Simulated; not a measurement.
# ThSeO: electron bands

ThSeO (space group P4/nmm, No. 129); a = 4.038 Å and c = 7.030 Å. The plot shows bands calculated with the LDA functional (a plane-wave cutoff of 420 eV and 8 × 8 × 4 k-points). Dots are the computed points. Zero is the top of the valence band.

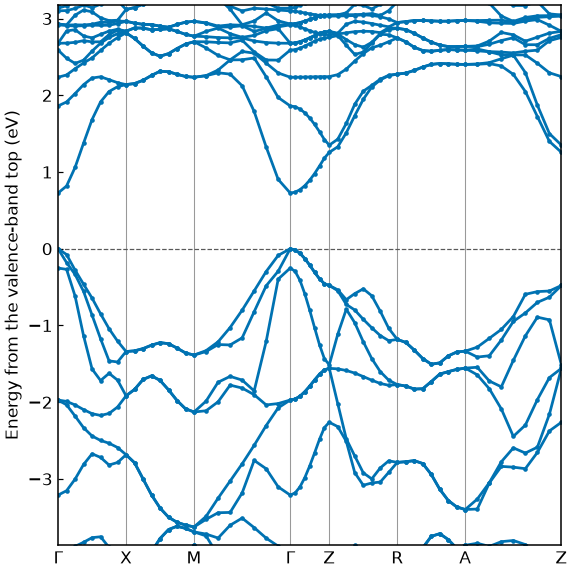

Both band edges lie at Γ on this path. The gap is 0.73 eV and direct on this path, to within 0.01 eV. No spin–orbit coupling is included, which for Th changes the bands noticeably.

```
point  highest filled (eV)  lowest empty (eV)  difference (eV)
    Γ                 0.00               0.73             0.73
    X                −1.34               2.14             3.48
    M                −1.39               2.24             3.62
    Z                −0.48               1.26             1.73
    R                −1.18               2.28             3.46
    A                −1.33               2.40             3.74
```

Run time: 7.8 s on 4 threads of Arm Neoverse V2, shared host (SCF, dense-mesh levels and bands, from a saved state, LDA, ThSeO, 6 atoms, k-mesh 8×8×4, cutoff 420 eV, dense mesh 10×10×6). The earlier runs whose files it reads are not counted.
